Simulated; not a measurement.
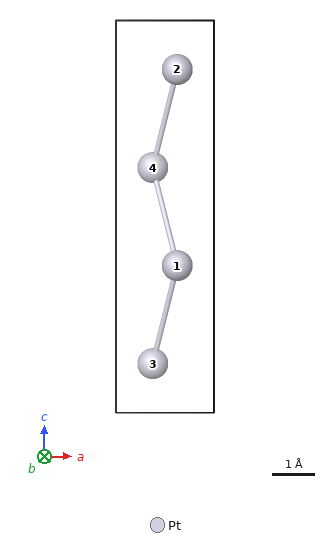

The structure (ball-and-stick view of the cell of the calculation, along the b axis; atoms are numbered from 1 in the order of the input).

**Pt: single-point calculation**

System: Pt (4 atoms in the cell).
Method: DFT PBE, scalar-relativistic, plane waves, PAW, PAW set soft_1, no spin polarisation.

The structure derives from a Materials Project entry. Figures and captions count atoms from 1; the log counts them from 0 in places.

### Input
```yaml
crystal:
  lattice:
    - [2.7585277425, 0.0, 0.0]
    - [-1.3792638713, 2.3889551021, 0.0]
    - [0.0, 0.0, 9.5613355052]
  atoms:
    - { symbol: Pt, position: [0.6249761592, 0.3855318865, 0.375] }
    - { symbol: Pt, position: [0.6249761592, 0.3855318865, 0.875] }
    - { symbol: Pt, position: [0.3750238408, 0.6144681135, 0.125] }
    - { symbol: Pt, position: [0.3750238408, 0.6144681135, 0.625] }
basis:
  ecutwfc: 420
kpoints:
  mp_grid: { grid: [18, 18, 6] }
hamiltonian:
  xc: pbe
  pseudopotentials: { kind: paw, paw: { folder: soft_1 } }
scf:
  occupations: { method: gaussian, width: 0.15 }
output:
  forces: true
  stress: true
  eigenvalues: true
  write_density: true
  write_potential: true
  elf: true
  volumetric_format: npy
```

Hardware: 4 threads of Arm Neoverse N1, 98 GiB of memory available, shared host.

Run as:
```bash
dft run input.yaml --threads 4 --pin off --max-ram 8192MiB --backend cpu --events-out ev --progress --plain --runs-dir out
```

### The program's output
```
Engine: dft, aarch64-unknown-linux-gnu
Pseudopotentials: kind: paw
Pseudopotential: Pt, paw, valence charge 18, recommended cutoff 420 eV (normal), [file]
Functional definition: PBE
  parameter kappa = 0.804
  parameter beta = 0.06672455060314922
  exchange = pbe_x(kappa = kappa, mu = beta*pi^2/3)
  correlation = pbe_c(beta = beta)
Crystal: 4 atoms, lattice volume = 63.009 Å³
Basis set: ecut = 420 eV, 1201 PW (Γ), exchange–correlation on 40×40×128 points (8 copies of the dense FFT grid, shifted against one another)
Bands: 44, of which v1, the nominal top of the filled ones, is band 36 counted from 1 (35 counted from 0)
Symmetry: 8 space group operations
Space group: P21/m (ITA 11), of the structure as read, at distance tolerance 4.0e-5 Å
k-points: 656 of 1944
Non-local potential: Pt, projectors of the file, l = 0: 3, l = 1: 2, l = 2: 2, l = 3: 1
PAW form: soft (Blöchl's): semilocal exchange-correlation on the pseudo side does not see the compensation charge
PAW one-centre angular grid: Pt, 590 points (default); XC on 64 Gauss nodes
Initial density: superposition of atomic densities (chi_scale 0.1, normalization cell)
Initial wavefunctions: pseudopotential atomic-orbital guess
Functional: x = pbe(κ = 0.804, μ = 0.2195149727645171), c = pbe(β = 0.06672455060314922)
SCF iter   1: F=—  HF=-50099.883803 eV  |F-HF|=—  |Δ(HF+E_count)|=         —  Δρ=8.71e-2  dr2=4.42e0  ethr=3.10e-3  ⟨swp⟩=5.4  Hψ=91588  notcnv=0  defer=33
preconditioner: auto → Kerker (q_TF=auto, 2.790 Å⁻¹)  [metal: Δε(μ)=0.002 eV  Ē_g=8.955 eV  σ=0.150 eV  W_gap=0.01  n_scr=26 (ndim 8)  ℏωp=29.6 eV  f_vac=0.000  D(μ)=5.37/eV (n_scr^D=64)]
SCF iter   2: F=—  HF=-50098.860022 eV  |F-HF|=—  |Δ(HF+E_count)|=    1.02e0  Δρ=4.57e-2  dr2=1.20e0  ethr=3.10e-3  ⟨swp⟩=2.9  Hψ=50297  notcnv=0  defer=1372
SCF iter   3: F=—  HF=-50098.519742 eV  |F-HF|=—  |Δ(HF+E_count)|=   3.40e-1  Δρ=6.54e-3  dr2=1.43e-2  ethr=1.67e-3  ⟨swp⟩=2.0  Hψ=43836  notcnv=0  defer=1372
SCF iter   4: F=—  HF=-50098.521353 eV  |F-HF|=—  |Δ(HF+E_count)|=   1.61e-3  Δρ=1.07e-3  dr2=6.86e-4  ethr=1.99e-5  ⟨swp⟩=1.6  Hψ=40560  notcnv=0  defer=1358
SCF iter   5: F=—  HF=-50098.521445 eV  |F-HF|=—  |Δ(HF+E_count)|=   9.16e-5  Δρ=3.31e-4  dr2=4.77e-5  ethr=9.52e-7  ⟨swp⟩=2.0  Hψ=40189  notcnv=0  defer=1358
SCF iter   6: F=—  HF=-50098.521385 eV  |F-HF|=—  |Δ(HF+E_count)|=   5.96e-5  Δρ=5.46e-5  dr2=1.37e-6  ethr=6.63e-8  ⟨swp⟩=2.9  Hψ=54900  notcnv=0  defer=1358
SCF iter   7: F=-50098.521385 eV  HF=-50098.521385 eV  |F-HF|=1.31e-8  |Δ(HF+E_count)|=   3.01e-7  Δρ=1.02e-5  dr2=4.91e-8  ethr=1.39e-10  ⟨swp⟩=12.2  Hψ=184282  notcnv=0
SCF 1 converged in 7 iterations: F = -50098.521385 eV  dr2 = 4.91e-8
  greatest PAW one-centre occupation: 1.000 electrons in one spin orbital (limit 2), on the Pt atom at site 3 (counted from 0), in its partial waves of l = 0
```

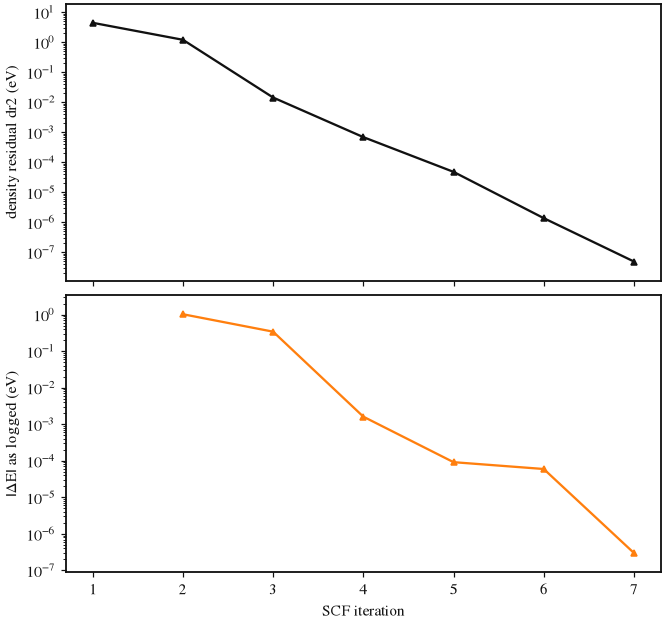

Convergence of the self-consistent field: density residual dr2 and size of the energy change against the SCF iteration. The residual falls at every step.

```
SCF converged after 7 iterations
Free energy (F): -50098.521385 eV
Harris-Foulkes:  -50098.521385 eV  (|F-HF|=1.31e-8)
Internal energy: -50098.457594 eV  (E = F + TS)
E sigma→0 (E₀):  -50098.489490 eV
Entropy (-TS):   -0.063792 eV (-15.948 meV/atom)
Fermi energy:    22.070532 eV
--- Per-component energies (eV) ---
  E_band       = -596.290810
  E_kinetic    = 2386.123249
  E_local      = -5969.811995  (includes V_loc(G=0)·N_el)
  E_nonlocal   = 815.196651
  E_hartree    = 2263.467693
  E_xc         = -928.691043
  E_vxc        = -1084.687572  (∫ρ·V_xc dr)
  E_paw        = -37935.327657  (= ΣΔE_a)
  E_vpaw       = -1270.040836  (= ΣTr[D̂ρ^β])
  E_aug_tail   = 0.004586  (compensation charges beyond the density's cutoff)
  E_ewald      = -10729.419078
  E_smearing   = -0.063792  (= −TS)
  E_closure    = -0.000000  (closes the sum)
  Σ components = -50098.521385   (vs F -50098.521385, Δ=0.00e0)
--- Forces (eV/Å), atoms counted from 1 ---
  atom   1  Pt     0.36097921    -0.15867080    -0.00000000
  atom   2  Pt     0.36097921    -0.15867080    -0.00000000
  atom   3  Pt    -0.36097921     0.15867080     0.00000000
  atom   4  Pt    -0.36097921     0.15867080     0.00000000
  max |Σ_I F_I| component: 1.11e-16 eV/Å
--- Stress (GPa, compression-positive) ---
        1.242651      -1.672649       0.000000
       -1.672649      -0.535028       0.000000
        0.000000       0.000000       8.452865
  P = ⅓ Tr σ = 3.0535 GPa (30.535 kbar)
--- Band table (eV; the first three rows and the last of 656) ---
  k-point 0: bands = ["-76.3614", "-76.3480", "-76.3480", "-76.3346", "-30.6690", "-30.4821", "-30.4821", "-30.3949", "-30.3392", "-30.3392", "-30.3330", "-30.3079", "-30.3034", "-30.3034", "-30.2990", "-30.2412", "12.3242", "14.0780", "14.0780", "15.0560", "17.5464", "17.8102", "17.8102", "18.5731", "18.5731", "18.6064", "18.7742", "18.8112", "18.8112", "18.8126", "19.2206", "19.8356", "20.8765", "21.1306", "21.1306", "21.1562", "21.3469", "21.3559", "21.3559", "22.0496", "27.0046", "33.8969", "33.8969", "37.2607"]
  k-point 1: bands = ["-76.3609", "-76.3514", "-76.3445", "-76.3350", "-30.6624", "-30.5283", "-30.4413", "-30.3952", "-30.3402", "-30.3334", "-30.3326", "-30.3078", "-30.3046", "-30.3022", "-30.2992", "-30.2473", "12.3850", "13.6502", "14.4488", "15.0416", "17.5401", "17.6155", "18.1668", "18.5796", "18.5930", "18.6077", "18.7423", "18.7575", "18.7959", "18.8956", "19.2023", "19.8615", "20.8573", "20.9061", "21.0771", "21.1763", "21.2984", "21.3701", "21.3933", "22.0233", "27.3917", "32.5330", "35.0601", "37.2282"]
  k-point 2: bands = ["-76.3596", "-76.3547", "-76.3413", "-76.3364", "-30.6432", "-30.5734", "-30.4139", "-30.3967", "-30.3388", "-30.3348", "-30.3156", "-30.3073", "-30.3057", "-30.3010", "-30.2997", "-30.2646", "12.5643", "13.2243", "14.7219", "14.9933", "17.5256", "17.5336", "18.6108", "18.6146", "18.6222", "18.6351", "18.7142", "18.7514", "18.7757", "18.9867", "19.1510", "19.8528", "20.5367", "20.5991", "20.9862", "21.2065", "21.2266", "21.3443", "21.6238", "21.9438", "28.3688", "31.0837", "35.9533", "37.0370"]
  k-point 655: bands = ["-76.3295", "-76.3295", "-76.3187", "-76.3187", "-30.7684", "-30.7684", "-30.7595", "-30.7595", "-30.4579", "-30.4579", "-30.4194", "-30.4194", "-30.3773", "-30.3773", "-30.3161", "-30.3161", "15.5947", "15.5947", "15.6937", "15.6937", "16.4252", "16.4252", "17.1361", "17.1361", "19.3484", "19.3484", "19.9683", "19.9683", "20.5396", "20.5396", "21.4052", "21.4052", "22.3167", "22.3167", "22.5918", "22.5918", "24.3106", "24.3106", "24.6051", "24.6051", "29.4420", "29.4420", "29.7011", "29.7011"]
```

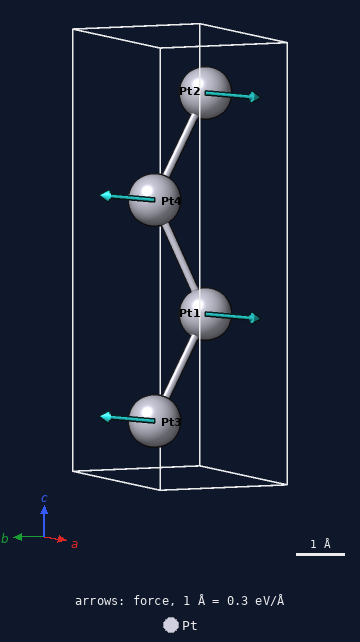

Forces on the atoms as teal arrows (ball-and-stick view of the cell of the calculation, seen at an oblique angle; atoms are numbered from 1 in the order of the input). The largest act on all 4 Pt atoms (0.39 eV/Å). The geometry is not a stationary point of this energy.

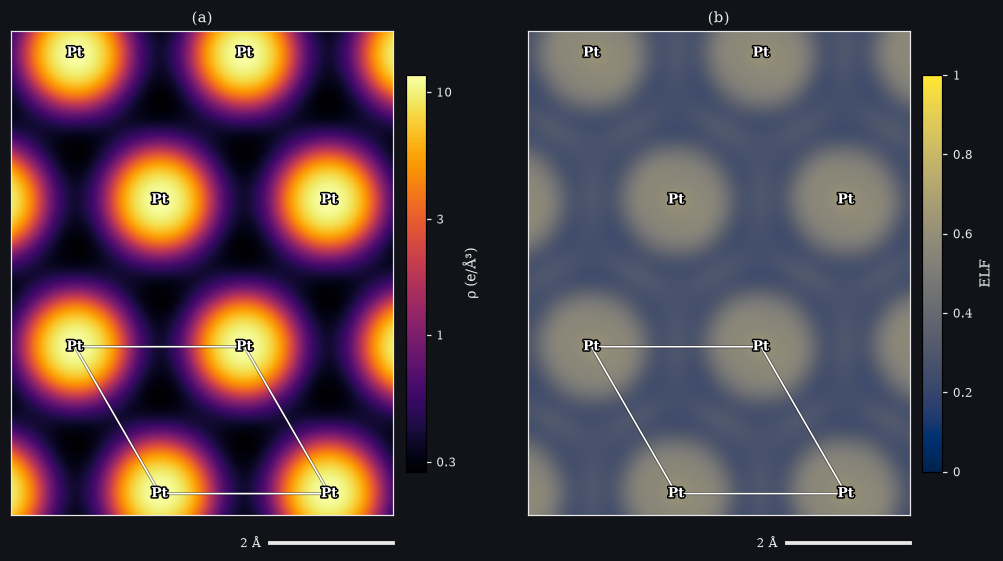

(a) valence pseudo-density; (b) electron localisation function on the (001) plane of the calculation cell. The section cuts through Pt sites. Pt–Pt (2.76 Å): ρ is about 0.38 e/Å³ halfway; the ELF is about 0.30 at the midpoint (no localised pair between them). Away from the nuclei the density in this plane falls to 0.27 e/Å³ at its lowest. The strong features right at Pt lie inside the PAW spheres (semicore, d or f shells) and say nothing about bonding. Core electrons are frozen (PAW), so the fields are smoothed inside the atomic spheres.

### Results in brief

```tsv
quantity	value
outcome	converged
space group (tolerance 0.01 Å)	P2₁/m (11)
electrons treated	72
free energy	−50098.5214 eV
Fermi energy	22.071 eV
gap on the k-point mesh	none (metallic)
pressure	3.05 GPa
largest force (length of the vector)	0.394 eV/Å
wall time	49 s (CPU time 3.1 min)
peak memory	1.3 GiB
```

Spin–orbit coupling is left out, which matters for Pt.
